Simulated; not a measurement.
**Molecular dynamics of C₂H₇FGeO**

- system: C₂H₇FGeO
- method: UKS revPBE-d3bj/def2-SVP

The geometry comes from this level: PBE0-D4/def2-TZVP. Figures and captions count atoms from 1; the log counts them from 0 in places.

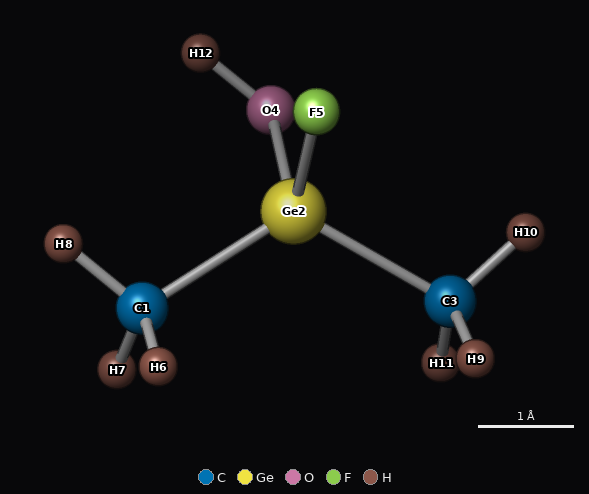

Fig. 1: The input geometry (ball-and-stick view, seen at a tilt; atoms are numbered from 1 in the order of the input). Sticks mark near contacts. Bond lengths as drawn: C–Ge 1.93 to 1.94 Å, C–H 1.09 Å, F–Ge 1.75 Å, Ge–O 1.77 Å and H–O 0.96 Å.

### Input
```yaml
crystal:
  periodic: [false, false, false]
  atoms:
    - {symbol: C, position_ang: [-1.657347, 0.371164, -0.151219]}
    - {symbol: Ge, position_ang: [0.257415, 0.145273, -0.328115]}
    - {symbol: C, position_ang: [1.282720, -0.346777, 1.227198]}
    - {symbol: O, position_ang: [0.675518, -1.027643, -1.587421]}
    - {symbol: F, position_ang: [0.847550, 1.693015, -0.893328]}
    - {symbol: H, position_ang: [-1.877337, 1.127459, 0.603400]}
    - {symbol: H, position_ang: [-2.123923, -0.570485, 0.141327]}
    - {symbol: H, position_ang: [-2.080900, 0.696215, -1.102401]}
    - {symbol: H, position_ang: [1.152262, 0.393766, 2.016753]}
    - {symbol: H, position_ang: [2.337318, -0.399127, 0.956487]}
    - {symbol: H, position_ang: [0.963187, -1.322283, 1.596068]}
    - {symbol: H, position_ang: [0.300438, -0.815776, -2.444948]}
basis:
  gaussian: {orbitals: def2-SVP}
magnetization: {spin_polarized: true, initial_magnetization: 0}
hamiltonian: {xc: {name: revPBE}, dispersion: d3bj}
md: {timestep: 0.5 fs, n_steps: 20, ensemble: nvt_langevin, temperature: 1000, initial_velocities: maxwell_boltzmann, friction: 0.01, seed: 244}
```

Run as:
```bash
dft run in.yaml --threads 2 --pin off --events-out ev --progress --plain --max-ram 32768MiB --backend cpu
```

### What the program printed
```
Functional definition: revPBE
  name "revPBE"
  cite "Zhang & Yang, Phys. Rev. Lett. 80, 890 (1998) doi:10.1103/PhysRevLett.80.890"
  cite "Perdew, Burke & Ernzerhof, Phys. Rev. Lett. 77, 3865 (1996) doi:10.1103/PhysRevLett.77.3865"
  parameter kappa = 1.245
  parameter beta = 0.06672455060314922
  exchange = pbe_x(kappa = kappa, mu = beta*pi^2/3)
  correlation = pbe_c(beta = beta)
1364 factors; their error is unknown
mean field evaluation 1: about -63436.5790 eV, gradient 6.5e1 eV
mean field evaluation 2: about -63405.3500 eV, gradient 1.1e2 eV
mean field evaluation 4: about -63453.4337 eV, gradient 5.6e0 eV
mean field evaluation 8: about -63453.5501 eV, gradient 2.2e-1 eV
mean field evaluation 16: about -63453.4826 eV, gradient 1.3e-4 eV
mean field -63453.48259859 eV, -2331.8724751830 hartree, gradient 3.4e-5 eV, S^2 0.000000; 0 other end points of the search recorded, 0 dependent functions left out
the calculation of the forces begins
reference -63453.48264461 eV, -2331.8724768740 hartree; 34, 34 occupied and 89, 89 virtual orbitals, 1364 factors
md step     0: t =     0.00 fs  T =   916.7 K  F+E_penalty+E_count = -63454.02006843 eV  E_kin = 1.421860 eV  (30 SCF iters)
these checks for a lower state are left out or cut short: starts, cluster_reference, orbital_swaps, neighbouring_geometries, increment
1364 factors; their error is unknown
mean field -63453.42620203 eV, -2331.8704026474 hartree, gradient 1.0e-5 eV, S^2 0.000000; 0 other end points of the search recorded, 0 dependent functions left out
[... from here on the field's lines of each further geometry are left out, up to the last ...]
md step     1: t =     0.50 fs  T =   874.1 K  F+E_penalty+E_count = -63453.96375563 eV  E_kin = 1.355880 eV  (32 SCF iters, 3 dispersion substeps)
md step     2: t =     1.00 fs  T =   773.2 K  F+E_penalty+E_count = -63453.85653572 eV  E_kin = 1.199384 eV  (32 SCF iters, 3 dispersion substeps)
md step     3: t =     1.50 fs  T =   702.0 K  F+E_penalty+E_count = -63453.73693370 eV  E_kin = 1.088827 eV  (32 SCF iters, 3 dispersion substeps)
md step     4: t =     2.00 fs  T =   618.0 K  F+E_penalty+E_count = -63453.64066316 eV  E_kin = 0.958624 eV  (32 SCF iters, 3 dispersion substeps)
md step     5: t =     2.50 fs  T =   562.9 K  F+E_penalty+E_count = -63453.58731597 eV  E_kin = 0.873139 eV  (32 SCF iters, 3 dispersion substeps)
md step     6: t =     3.00 fs  T =   582.0 K  F+E_penalty+E_count = -63453.57037055 eV  E_kin = 0.902687 eV  (33 SCF iters, 3 dispersion substeps)
md step     7: t =     3.50 fs  T =   553.1 K  F+E_penalty+E_count = -63453.56497827 eV  E_kin = 0.857976 eV  (32 SCF iters, 3 dispersion substeps)
md step     8: t =     4.00 fs  T =   508.8 K  F+E_penalty+E_count = -63453.55283691 eV  E_kin = 0.789183 eV  (32 SCF iters, 3 dispersion substeps)
md step     9: t =     4.50 fs  T =   469.2 K  F+E_penalty+E_count = -63453.51815468 eV  E_kin = 0.727814 eV  (32 SCF iters, 3 dispersion substeps)
md step    10: t =     5.00 fs  T =   437.4 K  F+E_penalty+E_count = -63453.46744652 eV  E_kin = 0.678463 eV  (33 SCF iters, 3 dispersion substeps)
md step    11: t =     5.50 fs  T =   417.0 K  F+E_penalty+E_count = -63453.41111522 eV  E_kin = 0.646836 eV  (32 SCF iters, 3 dispersion substeps)
md step    12: t =     6.00 fs  T =   377.6 K  F+E_penalty+E_count = -63453.34865120 eV  E_kin = 0.585707 eV  (33 SCF iters, 3 dispersion substeps)
md step    13: t =     6.50 fs  T =   329.8 K  F+E_penalty+E_count = -63453.30023377 eV  E_kin = 0.511602 eV  (33 SCF iters, 3 dispersion substeps)
md step    14: t =     7.00 fs  T =   337.1 K  F+E_penalty+E_count = -63453.27274721 eV  E_kin = 0.522880 eV  (33 SCF iters, 3 dispersion substeps)
md step    15: t =     7.50 fs  T =   331.3 K  F+E_penalty+E_count = -63453.25050065 eV  E_kin = 0.513809 eV  (33 SCF iters, 3 dispersion substeps)
md step    16: t =     8.00 fs  T =   324.3 K  F+E_penalty+E_count = -63453.23195840 eV  E_kin = 0.503072 eV  (33 SCF iters, 3 dispersion substeps)
md step    17: t =     8.50 fs  T =   346.5 K  F+E_penalty+E_count = -63453.23362106 eV  E_kin = 0.537462 eV  (32 SCF iters, 3 dispersion substeps)
md step    18: t =     9.00 fs  T =   378.1 K  F+E_penalty+E_count = -63453.26008244 eV  E_kin = 0.586438 eV  (32 SCF iters, 3 dispersion substeps)
md step    19: t =     9.50 fs  T =   372.6 K  F+E_penalty+E_count = -63453.31614967 eV  E_kin = 0.577967 eV  (33 SCF iters, 3 dispersion substeps)
the calculation of the forces begins
reference -63452.86994854 eV, -2331.8499607087 hartree; 34, 34 occupied and 89, 89 virtual orbitals, 1364 factors
1364 factors; their error is unknown
mean field evaluation 192: about -63452.8699 eV, gradient 1.8e-2 eV
mean field -63452.86990359 eV, -2331.8499590571 hartree, gradient 1.2e-5 eV, S^2 0.000000; 1 other end points of the search recorded, 0 dependent functions left out
the calculation of the forces begins
reference -63452.86994854 eV, -2331.8499607087 hartree; 34, 34 occupied and 89, 89 virtual orbitals, 1364 factors
md step    20: t =    10.00 fs  T =   451.9 K  F+E_penalty+E_count = -63453.40621772 eV  E_kin = 0.700921 eV  (31 SCF iters, 3 dispersion substeps)
```

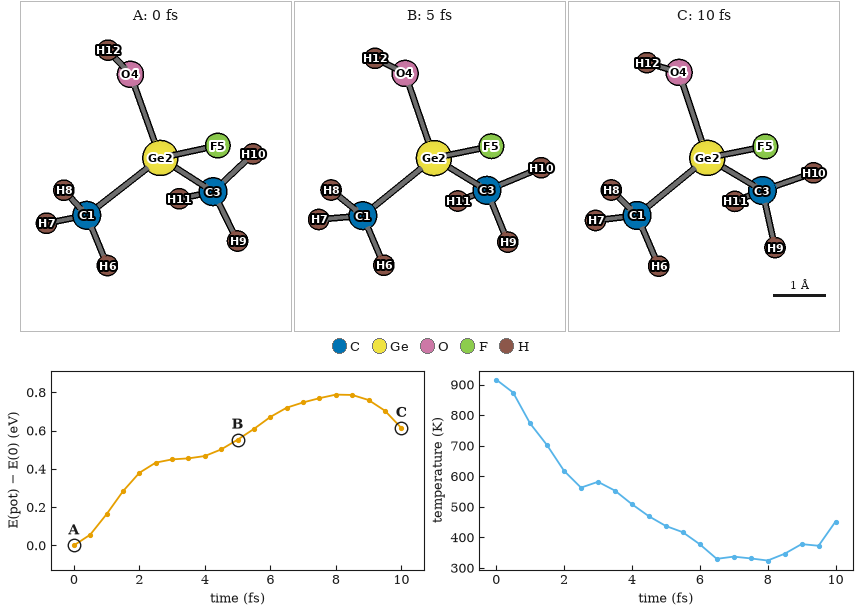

Fig. 2: Frames of the molecular dynamics (ball-and-stick, seen at a tilt) above the curves, on which the letters mark them. The trajectory kept here has 21 frames over 10 fs. The temperature starts at 917 K, ranges from 324 to 917 K and averages 373 K over the second half. The potential energy ends 0.614 eV above its first value. After an unweighted best fit of the last frame on the first, the root-mean-square displacement is 0.17 Å, and H10 has moved furthest (0.34 Å).

```
Total energy: -63453.40626266 eV, -2331.8696698891 hartree
Atom 0 at    -1.634116     0.362420    -0.185810 Å, force     0.330939    -0.802205     3.290123 eV/Å
Atom 1 at     0.247115     0.127955    -0.340172 Å, force     1.906453    -0.663210     0.664798 eV/Å
Atom 2 at     1.314412    -0.351572     1.240233 Å, force    -1.947015     1.131390     2.425795 eV/Å
Atom 3 at     0.758082    -1.027225    -1.615012 Å, force     0.667751    -0.228705     1.088060 eV/Å
Atom 4 at     0.811948     1.697291    -0.866040 Å, force     0.284311     0.767001    -0.242586 eV/Å
Atom 5 at    -1.898973     1.185157     0.540343 Å, force     0.065615    -0.733024    -0.362099 eV/Å
Atom 6 at    -2.071956    -0.628762     0.046070 Å, force    -0.122184     0.105139     0.701336 eV/Å
Atom 7 at    -2.046638     0.545476    -1.098849 Å, force    -1.294175     1.184785    -3.435655 eV/Å
Atom 8 at     0.863278     0.385583     2.039808 Å, force     0.540767    -0.844523    -0.965863 eV/Å
Atom 9 at     2.377285    -0.185713     1.390006 Å, force     0.798517     0.232410    -0.837970 eV/Å
Atom 10 at     1.104948    -1.324969     1.739056 Å, force    -0.203914    -0.131665    -0.567930 eV/Å
Atom 11 at     0.117848    -0.861367    -2.286825 Å, force    -1.027063    -0.017393    -1.758010 eV/Å
Dipole moment:    -0.552020    -0.167367     0.226193 e Å
```

### Trajectory as extended XYZ (Å, eV, eV/Å), 8 of the 21 frames kept, from step=0 to step=20
```
12
Properties=species:S:1:pos:R:3:forces:R:3 step=0 time_fs=0.0 energy=-63454.02007 temperature=916.7
C    -1.6573    0.3712   -0.1512    0.1750  -0.0550   0.0294
Ge    0.2574    0.1453   -0.3281   -0.2155  -0.0885   0.2930
C     1.2827   -0.3468    1.2272   -0.1449   0.0150  -0.1311
O     0.6755   -1.0276   -1.5874    0.5193  -0.7351   0.1520
F     0.8476    1.6930   -0.8933    0.2761   0.7352  -0.2522
H    -1.8773    1.1275    0.6034   -0.1255   0.3966   0.3999
H    -2.1239   -0.5705    0.1413   -0.2575  -0.4867   0.1586
H    -2.0809    0.6962   -1.1024   -0.2261   0.1703  -0.4963
H     1.1523    0.3938    2.0168   -0.0715   0.3856   0.4128
H     2.3373   -0.3991    0.9565    0.5534  -0.0306  -0.1415
H     0.9632   -1.3223    1.5961   -0.1619  -0.5083   0.2025
H     0.3004   -0.8158   -2.4449   -0.3210   0.2014  -0.6270
12
Properties=species:S:1:pos:R:3:forces:R:3 step=3 time_fs=1.5 energy=-63453.73693 temperature=702.0
C    -1.6486    0.3666   -0.1463   -0.5616   0.4708  -2.7956
Ge    0.2554    0.1455   -0.3304    0.2349  -0.3928   0.2307
C     1.2881   -0.3452    1.2244   -1.7165  -1.5936  -0.5883
O     0.6946   -1.0302   -1.5886    0.4121  -0.5503   0.2246
F     0.8385    1.6941   -0.8872    0.3139   0.8421  -0.2759
H    -1.8819    1.1372    0.5555   -0.3557   0.8577   1.0679
H    -2.1105   -0.5716    0.0911   -0.5504  -1.0224   0.5973
H    -2.1442    0.6846   -1.1594    0.9083  -0.3492   1.3194
H     1.1264    0.3729    1.9625   -0.6962   1.7464   1.9119
H     2.3235   -0.3205    1.0816    2.3134  -0.2074  -0.7867
H     0.9827   -1.3318    1.6345    0.0454   0.0795  -0.1544
H     0.2546   -0.8127   -2.4125   -0.3477   0.1192  -0.7509
12
Properties=species:S:1:pos:R:3:forces:R:3 step=6 time_fs=3.0 energy=-63453.57037 temperature=582.0
C    -1.6373    0.3640   -0.1479   -1.4683   0.6963  -3.2703
Ge    0.2531    0.1451   -0.3325    0.7357  -0.6045   0.1661
C     1.2905   -0.3479    1.2216   -0.8349  -1.4999  -0.0452
O     0.7126   -1.0316   -1.5896   -0.3387  -0.1357  -0.7872
F     0.8300    1.6947   -0.8840    0.3413   0.9169  -0.2797
H    -1.8855    1.1628    0.5345   -0.3100   0.4339   0.8406
H    -2.1046   -0.5868    0.0540   -0.4674  -0.7826   0.7606
H    -2.1876    0.6681   -1.1931    1.4773  -0.4391   1.9546
H     1.0969    0.3851    1.9479   -0.9526   1.5500   1.7484
H     2.3560   -0.2508    1.1893    1.3817  -0.3218  -0.8627
H     1.0030   -1.3370    1.6749    0.1505   0.4279  -0.4146
H     0.2016   -0.8010   -2.3988    0.2854  -0.2413   0.1895
12
Properties=species:S:1:pos:R:3:forces:R:3 step=9 time_fs=4.5 energy=-63453.51815 temperature=469.2
C    -1.6318    0.3621   -0.1547   -2.3620   0.2703  -2.4437
Ge    0.2518    0.1433   -0.3340    1.0714  -0.7436   0.1723
C     1.2912   -0.3547    1.2209    1.1676   0.5150   1.4316
O     0.7281   -1.0324   -1.5905   -1.1596   0.2293  -1.7061
F     0.8229    1.6947   -0.8794    0.3587   0.9683  -0.2810
H    -1.8925    1.1958    0.5293   -0.1117  -0.4020   0.2309
H    -2.1127   -0.6236    0.0366    0.0383   0.2745   0.7136
H    -2.1990    0.6328   -1.1948    1.5511  -0.2611   1.8323
H     1.0500    0.4210    1.9708   -0.5648   0.0919   0.3487
H     2.4281   -0.2031    1.2757   -1.0125  -0.5181  -0.9761
H     1.0362   -1.3304    1.6983    0.0035   0.1581  -0.3571
H     0.1518   -0.7915   -2.3900    1.0198  -0.5825   1.0346
12
Properties=species:S:1:pos:R:3:forces:R:3 step=11 time_fs=5.5 energy=-63453.41112 temperature=417.0
C    -1.6301    0.3619   -0.1620   -2.5886  -0.0678  -1.5808
Ge    0.2509    0.1413   -0.3343    1.2607  -0.7523   0.1878
C     1.2929   -0.3592    1.2212    1.7035   1.7243   2.2973
O     0.7372   -1.0318   -1.5924   -1.4225   0.3228  -1.8355
F     0.8193    1.6959   -0.8760    0.3516   0.9444  -0.2664
H    -1.8975    1.2125    0.5302    0.0136  -0.8579  -0.1154
H    -2.1150   -0.6463    0.0302    0.2988   0.8216   0.6892
H    -2.1894    0.6048   -1.1779    1.3409  -0.0362   1.3520
H     1.0122    0.4442    1.9958   -0.1952  -0.7771  -0.4923
H     2.4643   -0.1821    1.3212   -1.8913  -0.5811  -1.0953
H     1.0573   -1.3255    1.7085   -0.1038  -0.0815  -0.2772
H     0.1268   -0.7946   -2.3766    1.2323  -0.6593   1.1366
12
Properties=species:S:1:pos:R:3:forces:R:3 step=14 time_fs=7.0 energy=-63453.27275 temperature=337.1
C    -1.6301    0.3630   -0.1734   -1.9774  -0.5272   0.6004
Ge    0.2494    0.1371   -0.3349    1.4912  -0.7293   0.2925
C     1.2978   -0.3619    1.2240    1.6377   2.7463   2.9821
O     0.7471   -1.0307   -1.5980   -1.3778   0.3179  -1.4910
F     0.8152    1.6965   -0.8718    0.3358   0.8879  -0.2499
H    -1.8993    1.2278    0.5435    0.1503  -1.3706  -0.6046
H    -2.1095   -0.6658    0.0250    0.4628   1.1768   0.7161
H    -2.1470    0.5569   -1.1304    0.3885   0.5477  -0.3847
H     0.9572    0.4628    2.0326    0.2658  -1.4597  -1.2484
H     2.4820   -0.1699    1.3692   -2.2430  -0.5142  -1.2109
H     1.0834   -1.3136    1.7247   -0.2552  -0.4517  -0.1744
H     0.1086   -0.8011   -2.3502    1.1212  -0.6238   0.7727
12
Properties=species:S:1:pos:R:3:forces:R:3 step=17 time_fs=8.5 energy=-63453.23362 temperature=346.5
C    -1.6326    0.3636   -0.1821   -0.2932  -0.9083   3.4648
Ge    0.2482    0.1322   -0.3371    1.6669  -0.7117   0.4608
C     1.3062   -0.3590    1.2278    0.4748   2.5317   3.1184
O     0.7527   -1.0302   -1.6065   -0.5459   0.0641  -0.3177
F     0.8127    1.6963   -0.8683    0.3171   0.8374  -0.2491
H    -1.8971    1.2203    0.5478    0.1633  -1.3501  -0.7124
H    -2.0956   -0.6548    0.0286    0.2916   0.8552   0.7574
H    -2.0866    0.5335   -1.0844   -1.1385   1.1966  -3.2430
H     0.9032    0.4440    2.0518    0.5630  -1.4768  -1.4496
H     2.4454   -0.1730    1.3890   -1.4283  -0.2407  -1.1518
H     1.1016   -1.3116    1.7359   -0.2987  -0.4649  -0.2897
H     0.1067   -0.8302   -2.3129    0.2279  -0.3325  -0.3881
12
Properties=species:S:1:pos:R:3:forces:R:3 step=20 time_fs=10.0 energy=-63453.40622 temperature=451.9
C    -1.6341    0.3624   -0.1858    0.3309  -0.8022   3.2901
Ge    0.2471    0.1280   -0.3402    1.9065  -0.6632   0.6648
C     1.3144   -0.3516    1.2402   -1.9470   1.1314   2.4258
O     0.7581   -1.0272   -1.6150    0.6678  -0.2287   1.0881
F     0.8119    1.6973   -0.8660    0.2843   0.7670  -0.2426
H    -1.8990    1.1852    0.5403    0.0656  -0.7330  -0.3621
H    -2.0720   -0.6288    0.0461   -0.1222   0.1051   0.7013
H    -2.0466    0.5455   -1.0988   -1.2942   1.1848  -3.4357
H     0.8633    0.3856    2.0398    0.5408  -0.8445  -0.9659
H     2.3773   -0.1857    1.3900    0.7985   0.2324  -0.8380
H     1.1049   -1.3250    1.7391   -0.2039  -0.1317  -0.5679
H     0.1178   -0.8614   -2.2868   -1.0271  -0.0174  -1.7580
```

### Key numbers

```tsv
quantity	value
outcome	finished
mean temperature over the second half	373 K
trajectory	20 steps, 10 fs
ensemble	nvt_langevin
temperature in the input	1000 K
time step	0.5 fs
potential energy (last step)	−63453.4063 eV
mean-field energy (last step)	−63452.8699 eV
dispersion energy (last step)	−0.5363 eV
SCF solution under orbital rotations (last step)	stable
largest force (length of the vector) (last step)	3.858 eV/Å
dipole moment (last step)	2.98 D
hardware	2 CPU threads, shared host
wall time	65 s (CPU time 2.1 min)
peak memory	0.24 GiB
```

### Remarks

So short a trajectory is not equilibrated. The logged temperature at the start can lie below the typed one, since it is counted over all degrees of freedom. The temperature stays far from the 1000 K of the thermostat over the second half: the run isn't equilibrated.

Hardware used: 2 threads of AMD EPYC 7R13. The machine was shared, and the program was a development build.
